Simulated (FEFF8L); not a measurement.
# Fine structure above the K K edge of KCeS₂

KCeS₂ (space group R3̄m, No. 166); a = 4.236 Å and c = 21.975 Å. The EXAFS of the K atoms was computed with FEFF from the structure: scattering paths within 6.5 Å, amplitude factor 1. Left: the oscillations, weighted by k². Right: the size of their Fourier transform over k from 3 to 11.5 1/Å. Ticks at the foot mark the neighbours' distances.

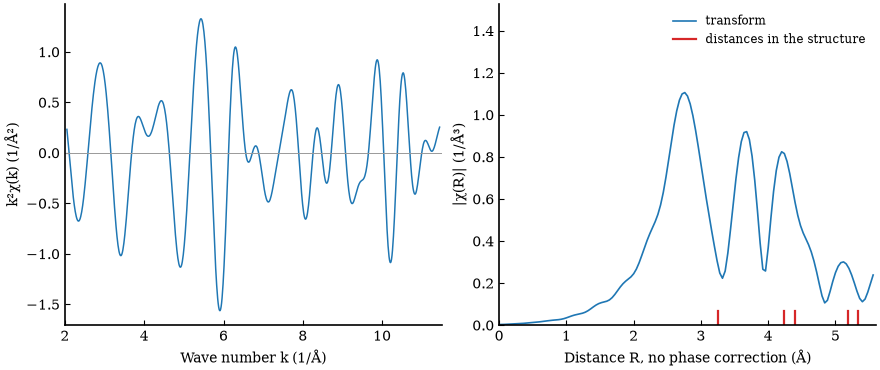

The transform's highest peak stands at 2.75 Å, 0.50 Å short of the nearest shell (six S at 3.25 Å): without a phase correction peaks appear at too small a distance. Farther out follow six K at 4.24 Å, six Ce at 4.40 Å and two S at 5.19 Å. Thermal motion is put in for 10 K by a Debye model, whose Debye temperature of 260 K is assumed. As all pairs share one Debye temperature, stiff bonds come out too soft and soft ones too stiff. The cell comes from a calculation, not from diffraction.

Measured cost of this study's runs, whether or not they are used above (FEFF8L, KCeS2, core hole full), all on 1 thread of Arm Neoverse N1, shared host:

| run | wall time |
| --- | --- |
| EXAFS paths | 1.2 s |
| EXAFS from stored paths | 0.11 s |

Each time is that of one step. Some steps read the files of earlier runs, which need not all be listed here.
